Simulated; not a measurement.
## Formation energy and levels of the substitutional impurity P_O in SnO2 (P4_2/mnm)

Aim: at which Fermi levels does P_O in SnO2 (P4_2/mnm) change its charge? The model is a cell of 72 host atoms with 1 O taken out and 1 P put in.

Program: an electronic-structure code. Level of theory: place-levels on r2SCAN runs: charge-transition levels and formation energies with image-charge correction and potential alignment at the atomic sites; PAW set soft_1. Results are calculated unless marked as measured.

Experimental background.

For SnO2, rutile (undoped SnO2, value from earlier experiment), “Tunable Transparent Conductors Based on SnO2: Theoretical and Experimental Studies of Codoping” (2024, pmc:11656248) quotes earlier work: band gap (band gap of undoped SnO2, quoted experimental value) about 3.6 eV [Literature value quoted in passing in the theory part as a benchmark; sample form …].

## 1. The structure

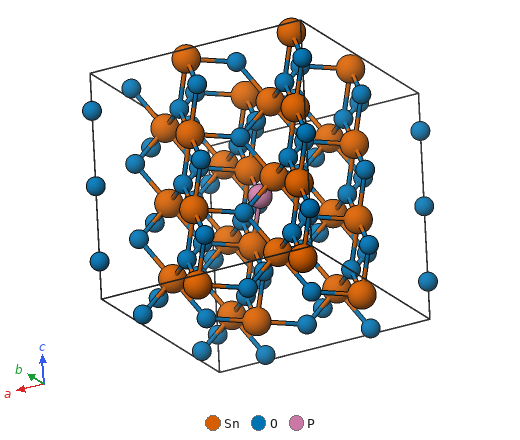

The cell as given, from a free direction (tin orange, oxygen blue, phosphorus pink). Bonds to atoms that aren't drawn are left out. Some periodic images of atoms are drawn too.

The cell holds 72 atoms: 24 Sn, 47 O and 1 P. Its edges and angles: a = 9.516 Å, b = 9.516 Å, c = 9.602 Å, α = 90.0°, β = 90.0°, γ = 90.0°. It derives from SnO2 (space group P4_2/mnm). Nearest the centre at fractional (0.403, 0.597, 0.500): P28 at 0.00 Å, Sn25 at 2.06 Å, Sn62 at 2.07 Å, Sn68 at 2.07 Å, O45 at 2.61 Å, O65 at 2.92 Å, O71 at 2.92 Å, O30 at 2.92 Å.

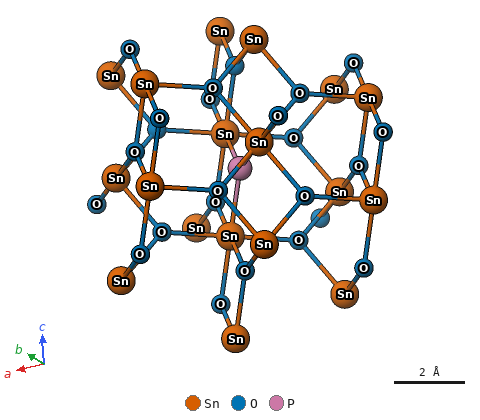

The atoms within 5 Å of the centre.

Coordinates:

```xyz
72
Lattice="9.5155 0.0000 0.0000 0.0000 9.5155 0.0000 0.0000 0.0000 9.6020" Properties=species:S:1:pos:R:3 pbc="T T T"
Sn    2.3789    2.3789    1.6003
Sn    0.0000    0.0000    0.0000
O     0.9233    3.8345    1.6003
O     3.8345    0.9233    1.6003
O     1.4556    1.4556    0.0000
O     3.3022    3.3022    0.0000
Sn    2.3789    2.3789    4.8010
Sn    0.0000    0.0000    3.2007
O     0.9233    3.8345    4.8010
O     3.8345    0.9233    4.8010
O     1.4556    1.4556    3.2007
O     3.3022    3.3022    3.2007
Sn    2.3789    2.3789    8.0017
Sn    0.0000    0.0000    6.4014
O     0.9233    3.8345    8.0017
O     3.8345    0.9233    8.0017
O     1.4556    1.4556    6.4014
O     3.3022    3.3022    6.4014
Sn    2.3789    7.1366    1.6003
Sn    0.0000    4.7578    0.0000
O     0.9233    8.5922    1.6003
O     3.8345    5.6810    1.6003
O     1.4556    6.2134    0.0000
O     3.3022    8.0599    0.0000
Sn    2.3789    7.1366    4.8010
Sn    0.0000    4.7578    3.2007
O     0.9233    8.5922    4.8010
P     3.8345    5.6810    4.8010
O     1.4556    6.2134    3.2007
O     3.3022    8.0599    3.2007
Sn    2.3789    7.1366    8.0017
Sn    0.0000    4.7578    6.4014
O     0.9233    8.5922    8.0017
O     3.8345    5.6810    8.0017
O     1.4556    6.2134    6.4014
O     3.3022    8.0599    6.4014
Sn    7.1366    2.3789    1.6003
Sn    4.7578    0.0000    0.0000
O     5.6810    3.8345    1.6003
O     8.5922    0.9233    1.6003
O     6.2134    1.4556    0.0000
O     8.0599    3.3022    0.0000
Sn    7.1366    2.3789    4.8010
Sn    4.7578    0.0000    3.2007
O     5.6810    3.8345    4.8010
O     8.5922    0.9233    4.8010
O     6.2134    1.4556    3.2007
O     8.0599    3.3022    3.2007
Sn    7.1366    2.3789    8.0017
Sn    4.7578    0.0000    6.4014
O     5.6810    3.8345    8.0017
O     8.5922    0.9233    8.0017
O     6.2134    1.4556    6.4014
O     8.0599    3.3022    6.4014
Sn    7.1366    7.1366    1.6003
Sn    4.7578    4.7578    0.0000
O     5.6810    8.5922    1.6003
O     8.5922    5.6810    1.6003
O     6.2134    6.2134    0.0000
O     8.0599    8.0599    0.0000
Sn    7.1366    7.1366    4.8010
Sn    4.7578    4.7578    3.2007
O     5.6810    8.5922    4.8010
O     8.5922    5.6810    4.8010
O     6.2134    6.2134    3.2007
O     8.0599    8.0599    3.2007
Sn    7.1366    7.1366    8.0017
Sn    4.7578    4.7578    6.4014
O     5.6810    8.5922    8.0017
O     8.5922    5.6810    8.0017
O     6.2134    6.2134    6.4014
O     8.0599    8.0599    6.4014
```

Screening for the image-charge correction: ε∞ = (4.60, 4.60, 4.91), ε0 = (13.48, 13.48, 10.42), from a response run on this crystal (DFPT, PBEsol) at that run's own cell.

The cell's shortest repeat is 9.5 Å.

## 2. The runs of each charge state

A transition level is the Fermi level at which two charge states cost the same, so each charge needs its own total energy, at its own relaxed structure.

Random displacements of about 0.05 Å break the site symmetry at the start, so that the relaxation can reach a distorted minimum if there is one. Forces are taken at one point at (¼, ¼, ¼). The cell holds 1 electron more than the neutral one, with a uniform background that keeps it neutral on the whole.

The sampling was tested on the host first: at the k-points planned (1x1x1 shifted 0.25 0.25 0.25) its energy lies 0.000 eV an atom from the dense-mesh value, under the bound of 0.02 eV set for this test; that bounds the host's error, not the defect's.

One state's input; the others differ in charge, spin, start and seed, and in occupations where the table says so.

Contents of qm1.relax/input.yaml:

```yaml
crystal:
  lattice:
    - [4.75775154, 0.0, 0.0]
    - [0.0, 4.75775154, 0.0]
    - [0.0, 0.0, 3.20068146]
  atoms:
    - { symbol: Sn, position: [0.5, 0.5, 0.5] }
    - { symbol: Sn, position: [0.0, 0.0, 0.0] }
    - { symbol: O, position: [0.19405723, 0.80594277, 0.5] }
    - { symbol: O, position: [0.80594277, 0.19405723, 0.5] }
    - { symbol: O, position: [0.30594277, 0.30594277, 0.0] }
    - { symbol: O, position: [0.69405723, 0.69405723, 0.0] }
  supercell: [2, 2, 3]
  defects: [{ substitution: { at: 27, symbol: P } }]
total_charge: -1
basis:
  ecutwfc: 500
  xc_grid: 2
hamiltonian:
  xc: r2scan
  pseudopotentials: { kind: paw, paw: { folder: soft_1 } }
kpoints:
  mp_grid: { grid: [1, 1, 1], shift: [0.25, 0.25, 0.25] }
scf:
  occupations: { method: fixed }
  max_iter: 60
output:
  forces: true
  charged_corrections: { epsilon: [4.6, 4.6, 4.91], static_epsilon: [13.48, 13.48, 10.42] }
relax:
  f_tol: 0.02
  max_steps: 80
  random_displacement: { amplitude: 0.05, seed: 4368 }
checkpoint:
  write: "../qm1.relax.run"
  compress: false
  write_wavefunctions: true
  write_every: 100000
```

Command:

```sh
> dft run input.yaml --threads 4 --pin off --max-ram 15073MiB --backend cpu --events-out ev --progress --plain --runs-dir out
```

The relaxed structure is kept and the sampling changed to a 2×2×2 shifted mesh.

The run of this state that the levels use, under r2SCAN:

Contents of qm1.point/input.yaml:

```yaml
crystal:
  checkpoint: "../qm1.relax.run"
  host: checkpoint
total_charge: -1
basis:
  ecutwfc: 500
  xc_grid: 2
hamiltonian:
  xc: r2scan
  pseudopotentials: { kind: paw, paw: { folder: soft_1 } }
kpoints:
  mp_grid: { grid: [2, 2, 2], shift: [0.5, 0.5, 0.5] }
scf:
  occupations: { method: fermi_dirac, width: 0.01 }
  max_iter: 60
output:
  forces: true
  eigenvalues: true
  charged_corrections:
    epsilon: [4.6, 4.6, 4.91]
    static_epsilon: [13.48, 13.48, 10.42]
    defect_position: [0.402971, 0.597029, 0.5]
  eigenstates: { localisation: true }
  populations: true
  band_densities: [{ bands: [v1, v1] }, { bands: [c1, c1] }]
  write_density: true
  write_potential: true
  volumetric_format: npy
checkpoint:
  read: "../qm1.relax.run"
  write: "../qm1.point.run"
  compress: false
  write_wavefunctions: false
  write_every: 100000
```

Relaxations under r2SCAN at one point at (¼, ¼, ¼); times on 4 threads of Intel Xeon Platinum 8559C (Emerald Rapids), shared host:

```csv
charge,moment (μB),occupations,outcome,steps,largest displacement against the far atoms (Å),time
−1,0,fixed,converged,8,0.70,2.5 min
0,1,fixed,converged,17,0.34,10 min
+1,0,fixed,converged,17,0.90,5 min
+1,2,fixed,converged,12,0.73,9.8 min
```

Single points under r2SCAN at a 2×2×2 shifted mesh; times on 4 threads of Intel Xeon Platinum 8559C (Emerald Rapids), shared host:

```csv
charge,moment (μB),occupations,outcome,time
−1,0,fermi-dirac,converged,2 min
0,1,fermi-dirac,converged,4.2 min
+1,0,fermi-dirac,converged,1.8 min
+1,2,fermi-dirac,converged,3.8 min
```

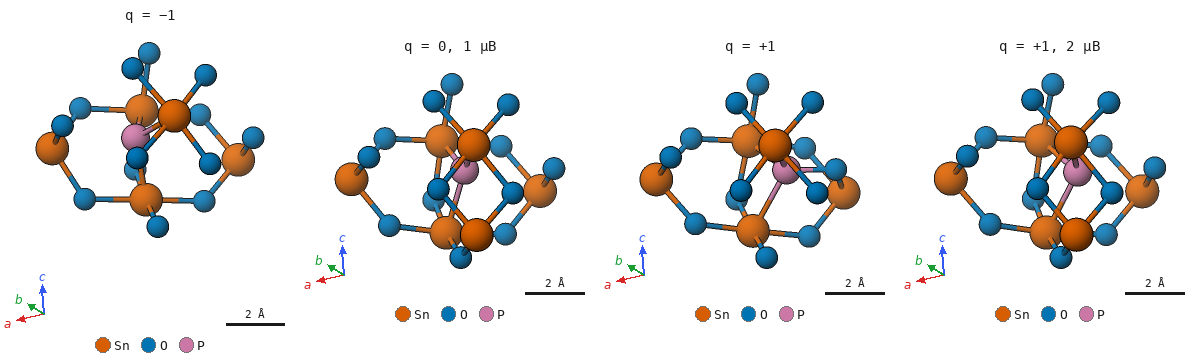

The structures near the centre after relaxation with r2SCAN, by charge.

Distances (Å) from P28 to the nearest atoms after relaxation with r2SCAN:

```csv
charge,moment (μB),1.,2.,3.,4.,5.,6.
−1,0,Sn 2.32,Sn 2.35,Sn 2.35,O 2.78,O 2.79,O 2.84
0,1,Sn 2.31,Sn 2.35,Sn 2.35,O 2.84,O 2.89,O 2.89
+1,0,O 1.70,Sn 2.35,Sn 2.47,Sn 2.47,O 2.76,O 2.76
+1,2,Sn 2.35,Sn 2.43,O 2.52,Sn 2.54,O 2.64,O 2.68
```

## 3. Levels against the band edges, r2SCAN

A charged cell interacts with its images and the background, and its potential has another zero than the host's. place-levels removes the first by a point-charge model, screened by the static dielectric constant since the ions have relaxed around the charge, and the second by comparing potentials at atoms far from the defect.

The host is a run of the defect-free crystal in the same cutoffs, grids and k-points, so that basis and sampling errors cancel in part in the differences. The host is run in a cell of 6 atoms on a matching mesh. Its band edges are searched through the zone by a band path, so the gap is smaller than, or equal to, that on the mesh. Chemical potentials are energies per atom of O (O2 molecule) and P (black phosphorus), run with the same functional and cutoff.

Contents of levels.point.yaml:

```yaml
host:
  run: host.point.run
states: [qm1.point.run, q0_M1.point.run, qp1.point.run, qp1_M2.point.run]
geometry_from:
  qm1.point.run: qm1.relax.run
  q0_M1.point.run: q0_M1.relax.run
  qp1.point.run: qp1.relax.run
  qp1_M2.point.run: qp1_M2.relax.run
  host.point.run: host.relax.run
chemical_potentials:
  O:
    energy: -565.989614
    dataset: <sha256 of the dataset>
  P:
    energy: -759.166194
    dataset: "<sha256 of the dataset>"
epsilon: [4.6, 4.6, 4.91]
static_epsilon: [13.48, 13.48, 10.42]
vertical:
  - { from: qm1.point.run, to: qm1.point_neutral.run }
  - { from: qp1.point.run, to: qp1.point_neutral.run }
  - { from: qp1_M2.point.run, to: qp1_M2.point_neutral.run }
```

Command:

```sh
> dft place-levels levels.point.yaml -- --threads 4 --pin off --max-ram 15073MiB
```

Numbers of over 12 decimals in the logs are rounded to 6 here.

The program printed:

```text
[... repeated set-up lines and file paths are left out, and long positions are rounded to six places ...]
(+1/0) 1.885 eV above the valence edge, in the conduction band
(0/-1) 2.063 eV above the valence edge, in the conduction band
formation energy of charge +1: +5.142 eV with the Fermi level at the valence edge
formation energy of charge 0: +7.028 eV with the Fermi level at the valence edge
formation energy of charge -1: +9.091 eV with the Fermi level at the valence edge
vertical -1 to 0: no energy, since no alignment is typed
  the change from vertical[0].from (qm1.point.run) to vertical[0].to (qm1.point_neutral.run): by its potential at epsilon [4.6, 4.6, 4.91] it stands at 0.467 0.645 0.500, with an rms radius of about 1.7 Å (1.1 1.0 0.7 Å across the planes of the cell's [...]
vertical +1 to 0: no energy, since no alignment is typed
  the change from vertical[1].from (qp1.point.run) to vertical[1].to (qp1.point_neutral.run): by its potential at epsilon [4.6, 4.6, 4.91] it stands at 0.957 0.471 0.499, with an rms radius of about 5.3 Å (3.2 3.0 3.0 Å across the planes of the cell's [...]
vertical +1 to 0: no energy, since no alignment is typed
  the change from vertical[2].from (qp1_M2.point.run) to vertical[2].to (qp1_M2.point_neutral.run): by its potential at epsilon [4.6, 4.6, 4.91] it stands at 0.363 0.555 0.505, with an rms radius of about 2.2 Å (1.0 1.1 1.6 Å across the planes of the cell's [...]
  edges by r2scan, gap 1.795 eV; the host is sampled to repeats of 26.91 Å
  the defect's cells are sampled to repeats of 26.91 Å, like sampling
  charge +1: -172427.7848 eV with its correction of +0.298 eV, at epsilon [13.48, 13.48, 10.42], aligned at sites: +0.1265 eV, mean over 39 atomic sites at or beyond 4.76 Å from the defect at [0.4030, 0.5970, 0.5000], with -0.019676 for the charge's moments [...]
  charge 0: +0.000 eV for its dipole among its images, +0.000 omitted
  charge -1: -172405.9691 eV with its correction of -0.031 eV, at epsilon [13.48, 13.48, 10.42], aligned at sites: +0.2033 eV, mean over 39 atomic sites at or beyond 4.76 Å from the defect at [0.4030, 0.5970, 0.5000], with -0.012872 for the charge's moments [...]
  charge +1: states[3] (qp1_M2.point.run) stands 1.212 eV higher, with a moment of 2.00 μB against 0.00
  of states[2] (qp1.point.run): it parts from the run at its places by a charge that spreads by about 3.2 Å along one vector (1.6 Å or more is wide), by its potential at epsilon [4.6, 4.6, 4.91], taken for that of held ions (one typed too small widens it), [...]
  of states[1] (q0_M1.point.run): its displacements don't fall off away from the defect: farther atoms stand 0.049 Å off the host's places. [...]
  of states[0] (qm1.point.run): its displacements don't fall off away from the defect: farther atoms stand 0.044 Å off the host's places. [...]
  of states[3] (qp1_M2.point.run): its displacements don't fall off away from the defect: farther atoms stand 0.049 Å off the host's places. [...]
  of vertical[0].from (qm1.point.run): its displacements don't fall off away from the defect: farther atoms stand 0.044 Å off the host's places. [...]
  of vertical[0].to (qm1.point_neutral.run): its displacements don't fall off away from the defect: farther atoms stand 0.044 Å off the host's places. [...]
  of vertical[1].from (qp1.point.run): its displacements don't fall off away from the defect: farther atoms stand 0.051 Å off the host's places. [...]
  of vertical[1].to (qp1.point_neutral.run): its displacements don't fall off away from the defect: farther atoms stand 0.051 Å off the host's places. [...]
  of vertical[2].from (qp1_M2.point.run): its displacements don't fall off away from the defect: farther atoms stand 0.049 Å off the host's places. [...]
  of vertical[2].to (qp1_M2.point_neutral.run): its displacements don't fall off away from the defect: farther atoms stand 0.049 Å off the host's places. [...]
```

The job ended after 0.54 s (4 threads of Intel Xeon Platinum 8559C (Emerald Rapids), shared host).

Levels between the charges placed, in eV above the valence top:

```csv
,gap (eV),(+1/0),(0/−1)
r2SCAN,1.80,1.89,2.06
```

Corrections by state:

```csv
charge,moment (μB),image terms and alignment (eV),band filling (eV),ε used,"over the lowest of its charge, as the program ranks them, band filling apart (eV)"
+1,0.0,0.298,-,"principal values (10.42, 13.48, 13.48)",0.000
0,1.0,0.000,-,-,0.000
−1,0.0,-0.031,-,"principal values (10.42, 13.48, 13.48)",0.000
+1,2.0,0.326,-,"principal values (10.42, 13.48, 13.48)",1.212
```

The charged structures listed were also run neutral, and place-levels reads from each pair, by the potential or the spins, how wide the charge is by which they differ; that can be the carrier of either run.

```csv
charge,rms radius (Å),spread where it is widest against the cell (Å),wide from (Å),reading
+1,5.3,3.17,1.65,wide
−1,1.7,1.14,1.65,narrow
```

The neutral runs of these pairs need not share the spin of the lowest neutral state, and very wide values only mean spread over the cell.

From the program's caveats on the states, each cut to its opening words:

- charge +1: it parts from the run at its places by a charge that spreads by about 3.2 Å along one vector (1.6 Å or more is wide), by its potential at epsilon [4.6, 4.6, [...]
- charge +1: its alignment with the host at atomic sites is doubtful: the mean over the far sites moves by -0.0509 eV from their farther parts to their nearer, more than [...]
- charge +1: its displacements don't fall off away from the defect: farther atoms stand 0.051 Å off the host's places
- charge 0 (1 μB), +1 (2 μB): its displacements don't fall off away from the defect: farther atoms stand 0.049 Å off the host's places
- charge 0 (1 μB), +1 (2 μB): flagged: stability check not made
- charge −1: its displacements don't fall off away from the defect: farther atoms stand 0.044 Å off the host's places

The host's formation energy from the elements is -1.867 eV per atom; it sets how far the chemical potentials can move.

Limit set by the element alone; other compounds of these elements are not counted. Chemical potentials from the elements' reference states: O 0.00 eV, Sn -5.60 eV, P 0.00 eV. Formation energy by charge state (O-rich; gap 1.80 eV):

```csv
charge,at valence top (eV),at conduction bottom (eV),correction included (eV)
+1,5.14,6.94,0.30
0,7.03,7.03,0.00
−1,9.09,7.30,-0.03
```

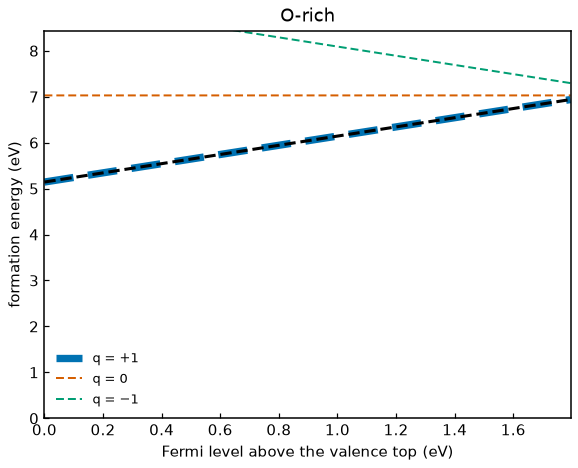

Formation energy against Fermi level; the thick line follows the lowest charge state.

Limit set by the element alone; other compounds of these elements are not counted. Chemical potentials from the elements' reference states: Sn 0.00 eV, O -2.80 eV, P 0.00 eV. Formation energy by charge state (Sn-rich; gap 1.80 eV):

```csv
charge,at valence top (eV),at conduction bottom (eV),correction included (eV)
+1,2.34,4.14,0.30
0,4.23,4.23,0.00
−1,6.29,4.50,-0.03
```

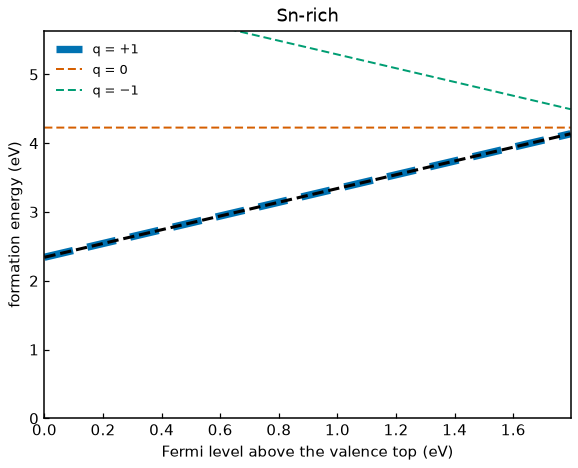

Formation energy against Fermi level; the thick line follows the lowest charge state.

## 4. The same at the relaxations' own k-points

The relaxations' own energies give the levels at their sampling, for comparison.

Contents of levels.relax_mesh.yaml:

```yaml
host:
  run: host.relax.run
states: [qm1.relax.run, q0_M1.relax.run, qp1.relax.run, qp1_M2.relax.run]
chemical_potentials:
  O:
    energy: -565.989614
    dataset: <sha256 of the dataset>
  P:
    energy: -759.166194
    dataset: "<sha256 of the dataset>"
```

Command:

```sh
> dft place-levels levels.relax_mesh.yaml -- --threads 4 --pin off --max-ram 15073MiB
```

The program printed:

```text
(+1/0) 1.882 eV above the valence edge, in the conduction band
(0/-1) 2.052 eV above the valence edge, in the conduction band
formation energy of charge +1: +5.152 eV with the Fermi level at the valence edge
formation energy of charge 0: +7.034 eV with the Fermi level at the valence edge
formation energy of charge -1: +9.086 eV with the Fermi level at the valence edge
  edges by r2scan, gap 1.795 eV; the host is sampled to repeats of 13.46 Å
[... the lines on each state left out ...]
```

It took 0.17 s on 4 threads.

Levels between neighbouring charges, in eV above the valence top:

```csv
,gap (eV),(+1/0),(0/−1)
"one point at (¼, ¼, ¼)",1.80,1.88,2.05
a 2×2×2 shifted mesh,1.80,1.89,2.06
```

Going from one point at (¼, ¼, ¼) to a 2×2×2 shifted mesh moves the levels that carry no band-filling term by up to 0.01 eV and formation energies against the elements by up to 0.01 eV.

## 5. Outcome

| Item | Value |
| --- | --- |
| gap of the host | 1.80 eV (r2SCAN) |
| level (plus 1/0) | 1.89 eV above the valence top, past the conduction bottom |
| level (0/minus 1) | 2.06 eV above the valence top, past the conduction bottom |
| lowest of the charges placed, just above the valence top (0.02 eV) | +1 |
| lowest of the charges placed, just below the conduction bottom (0.02 eV) | +1 |
| lowest formation energy at mid-gap of the charges run, O-rich | 6.04 eV |
| lowest formation energy at mid-gap of the charges run, Sn-rich | 3.24 eV |

In words: Of the charges placed (−1, 0 and +1), +1 is the lowest from 0.02 eV above the valence top to 0.02 eV below the conduction bottom, a gap of 1.80 eV. (+1/0) lies 0.09 eV from a band edge, less than the doubt on such levels. Charges above +1 were not placed, so these runs say nothing of levels that involve them. States placed: +1 at 0 μB and 2 μB; 0 at 1 μB; −1 at 0 μB. Other spin states or structures, where not listed, weren't placed. At charge +1 the atom put in ends up to 0.9 Å from its starting place, so the name tells the start alone and the levels can join different sites. P is taken at its element; compounds, which aren't counted here, bound the chemical potentials and would shift these formation energies. Going from one point at (¼, ¼, ¼) to a 2×2×2 shifted mesh moves the levels that carry no band-filling term by up to 0.01 eV and formation energies against the elements by up to 0.01 eV. The program doubts the alignment of potentials for at least one state, a sign that the cell is small. Limits: r2SCAN makes the gap too small and tends to spread out bound carriers; where a gas molecule sets a chemical potential or the host's formation energy, its binding is uncorrected; spin–orbit coupling, which can matter with heavy atoms, is left out.

Comparison with the measured values:

```
                             quantity  measured           r2SCAN
band gap (least gap of the host) (eV)       3.6  1.80 (-1.80 eV)
```

Measured values from pmc:11656248 (2024).

Verdict: The band gap is off by -1.80 eV. Local and semilocal functionals usually give gaps below the measured ones. Spin-orbit coupling, left out here, can change the gap with such heavy elements. Zero-point and thermal motion shift the measured gap.

[Logs are printed without paths, hosts, clocks, repeated set-up lines and the standing remarks that a program may print on its own settings, such as how far it seeks lower states.]

[Hosts, paths, dates, database ids (printed as entryN), source tags and the programs' standing remarks are cut or masked in the printed files.]

[Where a table of states has a column of steps, it counts the stored structures, which are thinned; the runs took as many ionic steps or more.]

[A defect's name tells the site on which it was built; relaxed atoms can leave that site.]

[For some hosts the program warned that the k-mesh of the response run may be too coarse for force constants and the static dielectric constant; such warnings are not shown here.]
